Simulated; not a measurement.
# C₁₀H₂₃ClSi: molecular dynamics (part 1 of 3)

The run: molecular dynamics of C₁₀H₂₃ClSi, SMILES CCCCCCCC[Si](C)(C)Cl. Method and program: RKS r2SCAN-d4/def2-SVP.

The geometry comes from this level: PBE-D4/def2-SVP. Figures and captions count atoms from 1; the log counts them from 0 in places.

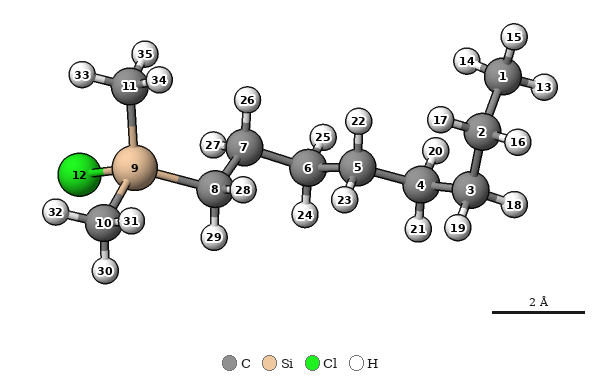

The input geometry (ball-and-stick view, seen at a tilt; atoms are numbered from 1 in the order of the input).

**Summary**

```json
{"quantity": "outcome", "value": "finished"}
{"quantity": "mean temperature over the second half", "value": "634 K"}
{"quantity": "trajectory", "value": "12 steps, 6 fs"}
{"quantity": "ensemble", "value": "nve"}
{"quantity": "temperature in the input", "value": "1000 K"}
{"quantity": "time step", "value": "0.5 fs"}
{"quantity": "potential energy (last step)", "value": "−31124.8878 eV"}
{"quantity": "mean-field energy (last step)", "value": "−31124.6263 eV"}
{"quantity": "dispersion energy (last step)", "value": "−0.2614 eV"}
{"quantity": "SCF solution under orbital rotations (last step)", "value": "stable"}
{"quantity": "largest force (length of the vector) (last step)", "value": "4.723 eV/Å"}
{"quantity": "dipole moment (last step)", "value": "1.88 D"}
{"quantity": "hardware", "value": "4 threads of Arm Neoverse V1, 23 GiB of memory available, shared host"}
{"quantity": "wall time", "value": "3.3 min (CPU time 13 min)"}
{"quantity": "peak memory", "value": "0.89 GiB"}
```

**Notes**

So short a trajectory is not equilibrated.

**Input file**
```yaml
crystal:
  periodic: [false, false, false]
  atoms:
    - {symbol: C, position_ang: [-4.405210, 1.379002, 0.516802]}
    - {symbol: C, position_ang: [-3.812713, 0.880254, -0.804182]}
    - {symbol: C, position_ang: [-3.537520, -0.631884, -0.846454]}
    - {symbol: C, position_ang: [-2.561561, -1.161929, 0.215413]}
    - {symbol: C, position_ang: [-1.158544, -0.547272, 0.160386]}
    - {symbol: C, position_ang: [-0.174750, -1.179676, 1.151100]}
    - {symbol: C, position_ang: [1.219715, -0.535318, 1.175458]}
    - {symbol: C, position_ang: [2.001647, -0.652830, -0.142941]}
    - {symbol: Si, position_ang: [3.760844, 0.032991, -0.098960]}
    - {symbol: C, position_ang: [4.617618, -0.197434, -1.759005]}
    - {symbol: C, position_ang: [3.798251, 1.833165, 0.452427]}
    - {symbol: Cl, position_ang: [4.830746, -1.085162, 1.337879]}
    - {symbol: H, position_ang: [-5.337232, 0.831349, 0.773132]}
    - {symbol: H, position_ang: [-3.701903, 1.245283, 1.364980]}
    - {symbol: H, position_ang: [-4.656053, 2.458247, 0.466862]}
    - {symbol: H, position_ang: [-4.505899, 1.133064, -1.635822]}
    - {symbol: H, position_ang: [-2.875711, 1.438672, -1.023988]}
    - {symbol: H, position_ang: [-4.503944, -1.175068, -0.745960]}
    - {symbol: H, position_ang: [-3.147389, -0.895280, -1.855195]}
    - {symbol: H, position_ang: [-2.987386, -1.010112, 1.232789]}
    - {symbol: H, position_ang: [-2.474726, -2.264859, 0.097113]}
    - {symbol: H, position_ang: [-1.214941, 0.546968, 0.359970]}
    - {symbol: H, position_ang: [-0.765021, -0.643123, -0.876829]}
    - {symbol: H, position_ang: [-0.071361, -2.265452, 0.923368]}
    - {symbol: H, position_ang: [-0.611246, -1.127948, 2.173638]}
    - {symbol: H, position_ang: [1.115626, 0.539003, 1.450411]}
    - {symbol: H, position_ang: [1.819409, -0.997556, 1.989230]}
    - {symbol: H, position_ang: [1.473485, -0.124329, -0.969373]}
    - {symbol: H, position_ang: [2.067197, -1.718833, -0.457865]}
    - {symbol: H, position_ang: [4.625222, -1.265738, -2.055296]}
    - {symbol: H, position_ang: [4.089889, 0.377980, -2.548771]}
    - {symbol: H, position_ang: [5.667554, 0.155943, -1.716248]}
    - {symbol: H, position_ang: [4.839005, 2.213442, 0.487336]}
    - {symbol: H, position_ang: [3.220260, 2.465859, -0.253978]}
    - {symbol: H, position_ang: [3.356653, 1.948593, 1.462540]}
basis:
  gaussian: {orbitals: def2-SVP}
hamiltonian: {xc: {name: r2SCAN}, dispersion: d4}
md: {timestep: 0.5 fs, n_steps: 12, ensemble: nve, temperature: 1000, initial_velocities: maxwell_boltzmann, seed: 604}
scf: {omitted_lower_state_checks: [starts]}
```

Command:
```bash
dft run in.yaml --threads 4 --pin off --events-out ev --progress --plain --max-ram 6963MiB
```

**What the program printed**
```
Functional definition: r2SCAN
  name "r2SCAN"
  cite "Furness, Kaplan, Ning, Perdew & Sun, J. Phys. Chem. Lett. 11, 8208 (2020) doi:10.1021/acs.jpclett.0c02405"
  cite "Furness, Kaplan, Ning, Perdew & Sun, J. Phys. Chem. Lett. 11, 9248 (2020) doi:10.1021/acs.jpclett.0c03077"
  parent r2scan
  parameter k0 = 0.174
  parameter k1 = 0.065
  parameter a1 = 4.9479
  exchange = r2scan_x(k0 = k0, k1 = k1, a1 = a1)
  correlation = r2scan_c
these checks for a lower state are left out or cut short: starts
3305 factors; their error is unknown
mean field evaluation 1: about -31098.7971 eV, gradient 1.0e2 eV
mean field evaluation 2: about -31075.7436 eV, gradient 1.4e2 eV
mean field evaluation 4: about -31126.5705 eV, gradient 5.3e0 eV
mean field evaluation 8: about -31126.6512 eV, gradient 1.4e-1 eV
mean field evaluation 16: about -31126.4721 eV, gradient 4.1e-4 eV
mean field -31126.47209759 eV, -1143.8767513057 hartree, gradient 4.0e-5 eV, S^2 0.000000; 0 other end points of the search recorded, 0 dependent functions left out
the calculation of the forces begins
reference -31126.47211565 eV, -1143.8767519696 hartree; 57, 57 occupied and 234, 234 virtual orbitals, 3305 factors
md step     0: t =     0.00 fs  T =  1000.0 K  F+E_penalty+E_count = -31126.73464211 eV  E_kin = 4.265580 eV  conserved = -31122.46906215 eV  (30 SCF iters)
these checks for a lower state are left out or cut short: starts, cluster_reference, orbital_swaps, neighbouring_geometries, increment
3305 factors; their error is unknown
mean field -31126.40892051 eV, -1143.8744295910 hartree, gradient 2.4e-5 eV, S^2 0.000000; 0 other end points of the search recorded, 0 dependent functions left out
[... from here on the field's lines of each further geometry are left out, up to the last ...]
md step     1: t =     0.50 fs  T =   985.3 K  F+E_penalty+E_count = -31126.67132051 eV  E_kin = 4.203049 eV  conserved = -31122.46827176 eV  (29 SCF iters, 3 dispersion substeps)
md step     2: t =     1.00 fs  T =   938.4 K  F+E_penalty+E_count = -31126.46800711 eV  E_kin = 4.002609 eV  conserved = -31122.46539789 eV  (30 SCF iters, 3 dispersion substeps)
md step     3: t =     1.50 fs  T =   869.6 K  F+E_penalty+E_count = -31126.17048925 eV  E_kin = 3.709473 eV  conserved = -31122.46101589 eV  (29 SCF iters, 3 dispersion substeps)
md step     4: t =     2.00 fs  T =   794.9 K  F+E_penalty+E_count = -31125.84738957 eV  E_kin = 3.390861 eV  conserved = -31122.45652890 eV  (30 SCF iters, 3 dispersion substeps)
md step     5: t =     2.50 fs  T =   730.1 K  F+E_penalty+E_count = -31125.56822128 eV  E_kin = 3.114503 eV  conserved = -31122.45371835 eV  (29 SCF iters, 3 dispersion substeps)
md step     6: t =     3.00 fs  T =   685.3 K  F+E_penalty+E_count = -31125.37661055 eV  E_kin = 2.922998 eV  conserved = -31122.45361296 eV  (29 SCF iters, 3 dispersion substeps)
md step     7: t =     3.50 fs  T =   660.9 K  F+E_penalty+E_count = -31125.27494988 eV  E_kin = 2.819210 eV  conserved = -31122.45574035 eV  (30 SCF iters, 3 dispersion substeps)
md step     8: t =     4.00 fs  T =   649.9 K  F+E_penalty+E_count = -31125.23098207 eV  E_kin = 2.772347 eV  conserved = -31122.45863458 eV  (31 SCF iters, 3 dispersion substeps)
md step     9: t =     4.50 fs  T =   642.0 K  F+E_penalty+E_count = -31125.19936004 eV  E_kin = 2.738385 eV  conserved = -31122.46097536 eV  (32 SCF iters, 3 dispersion substeps)
md step    10: t =     5.00 fs  T =   628.3 K  F+E_penalty+E_count = -31125.14210181 eV  E_kin = 2.679918 eV  conserved = -31122.46218384 eV  (31 SCF iters, 3 dispersion substeps)
md step    11: t =     5.50 fs  T =   604.0 K  F+E_penalty+E_count = -31125.03870995 eV  E_kin = 2.576472 eV  conserved = -31122.46223792 eV  (32 SCF iters, 3 dispersion substeps)
the calculation of the forces begins
reference -31124.62633668 eV, -1143.8089208435 hartree; 57, 57 occupied and 234, 234 virtual orbitals, 3305 factors
these checks for a lower state are left out or cut short: starts
3305 factors; their error is unknown
mean field -31124.62631847 eV, -1143.8089201742 hartree, gradient 3.6e-5 eV, S^2 0.000000; 0 other end points of the search recorded, 0 dependent functions left out
the calculation of the forces begins
reference -31124.62633668 eV, -1143.8089208435 hartree; 57, 57 occupied and 234, 234 virtual orbitals, 3305 factors
md step    12: t =     6.00 fs  T =   568.9 K  F+E_penalty+E_count = -31124.88773790 eV  E_kin = 2.426487 eV  conserved = -31122.46125095 eV  (13 SCF iters, 3 dispersion substeps)
```

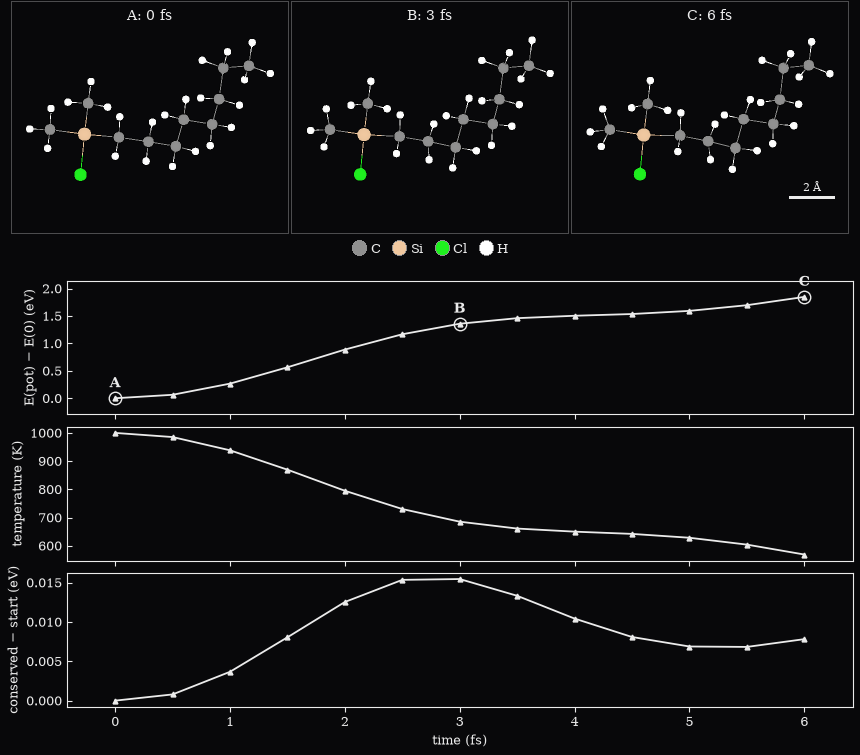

Frames of the molecular dynamics (ball-and-stick, seen at a tilt) above the curves, on which the letters mark them. The trajectory kept here has 13 frames over 6 fs. The temperature starts at 1000 K, ranges from 569 to 1000 K and averages 634 K over the second half. The potential energy ends 1.847 eV above its first value. The conserved quantity stays within 0.015 eV. After an unweighted best fit of the last frame on the first, the root-mean-square displacement is 0.17 Å, and H31 has moved furthest (0.39 Å).

```
Total energy: -31124.88775612 eV, -1143.8185278306 hartree
Atom 0 at    -4.397886     1.413991     0.525431 Å, force     1.179711    -0.292660    -1.801045 eV/Å
Atom 1 at    -3.846262     0.845981    -0.847980 Å, force    -0.776357     0.055192     0.706333 eV/Å
Atom 2 at    -3.566378    -0.653480    -0.818998 Å, force     0.535745    -0.268870    -1.698934 eV/Å
Atom 3 at    -2.614450    -1.149021     0.240559 Å, force    -0.152162    -0.222559     0.445120 eV/Å
Atom 4 at    -1.161825    -0.531048     0.148195 Å, force    -0.601665    -2.548518    -0.553749 eV/Å
Atom 5 at    -0.150684    -1.257149     1.153389 Å, force    -0.741435     2.641134    -0.124413 eV/Å
Atom 6 at     1.257743    -0.473888     1.228304 Å, force    -2.344259    -1.274907     1.829370 eV/Å
Atom 7 at     1.949195    -0.572948    -0.113392 Å, force     1.293962     0.309495    -0.177767 eV/Å
Atom 8 at     3.777153    -0.022779    -0.144492 Å, force    -1.606600     1.427649     1.466674 eV/Å
Atom 9 at     4.663392    -0.150455    -1.676919 Å, force     3.058184    -0.845662    -3.498619 eV/Å
Atom 10 at     3.810758     1.796131     0.432003 Å, force     1.112870    -0.382262     1.714804 eV/Å
Atom 11 at     4.834157    -1.072048     1.305831 Å, force     0.117298    -0.221152     0.137767 eV/Å
Atom 12 at    -5.298115     0.848796     0.805134 Å, force     0.221500    -0.069497     0.489221 eV/Å
Atom 13 at    -3.528869     1.365826     1.199437 Å, force    -0.570406    -0.120678     0.675392 eV/Å
Atom 14 at    -4.666315     2.474421     0.402249 Å, force    -0.035308    -0.022595     0.016078 eV/Å
Atom 15 at    -4.633994     1.017931    -1.591052 Å, force     0.119178     0.216695    -0.423208 eV/Å
Atom 16 at    -2.930411     1.371266    -1.140944 Å, force     0.031116     0.379852    -0.111186 eV/Å
Atom 17 at    -4.527500    -1.185527    -0.859801 Å, force    -0.191007    -0.228790     0.699843 eV/Å
Atom 18 at    -3.090737    -1.071184    -1.766844 Å, force    -0.446467     1.084881     0.246168 eV/Å
Atom 19 at    -3.130178    -0.969473     1.223962 Å, force     0.860733    -0.148003    -0.156748 eV/Å
Atom 20 at    -2.627392    -2.228814     0.059346 Å, force     0.448130    -0.449800     0.454786 eV/Å
Atom 21 at    -1.411320     0.505133     0.422143 Å, force     1.162983     0.348350    -0.134628 eV/Å
Atom 22 at    -0.782579    -0.677003    -0.938024 Å, force    -0.656907     0.694400     1.371814 eV/Å
Atom 23 at    -0.010717    -2.350027     1.021289 Å, force    -0.013368     0.347326    -0.583848 eV/Å
Atom 24 at    -0.750669    -1.170142     2.081439 Å, force     0.692189    -0.039744     0.416074 eV/Å
Atom 25 at     1.110074     0.532289     1.681705 Å, force    -0.315357     0.261831    -1.162232 eV/Å
Atom 26 at     1.691046    -0.873442     2.177125 Å, force     0.947558    -0.699815    -0.959388 eV/Å
Atom 27 at     1.474184     0.131438    -0.829322 Å, force    -0.076924    -0.219985     0.060307 eV/Å
Atom 28 at     1.870040    -1.589483    -0.557075 Å, force    -0.109694     0.195320     0.211420 eV/Å
Atom 29 at     4.888908    -1.141640    -2.148007 Å, force    -0.752310    -0.091972     0.622250 eV/Å
Atom 30 at     4.478116     0.432551    -2.614103 Å, force    -0.723329     0.183331     0.814313 eV/Å
Atom 31 at     5.746581     0.114729    -1.523391 Å, force    -0.582392     0.255630     0.519679 eV/Å
Atom 32 at     4.844227     2.081802     0.839583 Å, force    -0.809002    -0.050002    -1.288116 eV/Å
Atom 33 at     3.305163     2.588694    -0.148531 Å, force     0.347899    -0.189343    -0.091389 eV/Å
Atom 34 at     3.343868     1.773105     1.435126 Å, force    -0.624106    -0.014272    -0.132141 eV/Å
Dipole moment:    -0.159318     0.155248    -0.321944 e Å
Checks for a lower state left out: starts
```

**Trajectory as extended XYZ (Å, eV, eV/Å), 13 frames, from step=0 to step=12**
```
35
Properties=species:S:1:pos:R:3:forces:R:3 step=0 time_fs=0.0 energy=-31126.73464 temperature=1000.0
C    -4.4052    1.3790    0.5168   -0.0387   0.0148   0.1100
C    -3.8127    0.8803   -0.8042    0.0400   0.0953  -0.0839
C    -3.5375   -0.6319   -0.8465   -0.0427  -0.0676  -0.0868
C    -2.5616   -1.1619    0.2154   -0.0244  -0.0998   0.1348
C    -1.1585   -0.5473    0.1604    0.0550   0.1360  -0.1149
C    -0.1747   -1.1797    1.1511   -0.0605  -0.1389   0.0721
C     1.2197   -0.5353    1.1755    0.0229   0.0810   0.1061
C     2.0016   -0.6528   -0.1429    0.0483  -0.0154  -0.1233
Si    3.7608    0.0330   -0.0990   -0.0245   0.0456  -0.0348
C     4.6176   -0.1974   -1.7590   -0.0063  -0.0050   0.0163
C     3.7983    1.8332    0.4524   -0.0028  -0.0153   0.0014
Cl    4.8307   -1.0852    1.3379   -0.0827   0.0895  -0.1132
H    -5.3372    0.8313    0.7731    0.2086   0.1142  -0.0676
H    -3.7019    1.2453    1.3650   -0.1468   0.0248  -0.1988
H    -4.6561    2.4582    0.4669    0.0636  -0.2474  -0.0016
H    -4.5059    1.1331   -1.6358    0.1379  -0.0627   0.1814
H    -2.8757    1.4387   -1.0240   -0.1938  -0.1217   0.0499
H    -4.5039   -1.1751   -0.7460    0.2040   0.1157  -0.0065
H    -3.1474   -0.8953   -1.8552   -0.0753   0.0605   0.2110
H    -2.9874   -1.0101    1.2328    0.0844  -0.0250  -0.2075
H    -2.4747   -2.2649    0.0971   -0.0135   0.2265   0.0139
H    -1.2149    0.5470    0.3600    0.0059  -0.2142  -0.0295
H    -0.7650   -0.6431   -0.8768   -0.0826   0.0099   0.2041
H    -0.0714   -2.2655    0.9234   -0.0176   0.2229   0.0392
H    -0.6112   -1.1279    2.1736    0.0908   0.0010  -0.2097
H     1.1156    0.5390    1.4504    0.0127  -0.2151  -0.0609
H     1.8194   -0.9976    1.9892   -0.1388   0.0807  -0.1665
H     1.4735   -0.1243   -0.9694    0.0908  -0.1065   0.1688
H     2.0672   -1.7188   -0.4579   -0.0369   0.1945   0.0619
H     4.6252   -1.2657   -2.0553    0.0094   0.2333   0.0495
H     4.0899    0.3780   -2.5488    0.1279  -0.1315   0.1665
H     5.6676    0.1559   -1.7162   -0.2218  -0.0812  -0.0247
H     4.8390    2.2134    0.4873   -0.2264  -0.0654  -0.0011
H     3.2203    2.4659   -0.2540    0.1304  -0.1267   0.1618
H     3.3567    1.9486    1.4625    0.1037  -0.0065  -0.2175
```
